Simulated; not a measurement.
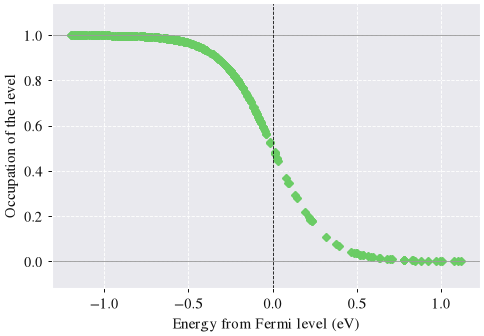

Occupations of the one-electron levels of the k mesh against their energy, from a run on BeCo, space group Pm-3m (No. 221), 4 atoms in the cell, with the program.

> Which smearing scheme was used (Fermi-Dirac, Gaussian, Methfessel-Paxton or cold), and about what width?

Fermi-Dirac smearing with a width of 0.15 eV. The occupations stay between 0 and 1 and have long exponential tails; the slope at the Fermi level is 1/(4 × width).

Cost: the run behind this (4 atoms in its input) needed 18 s of wall time on one thread of Arm Neoverse V2. The host was shared with other jobs. The program was a development build.
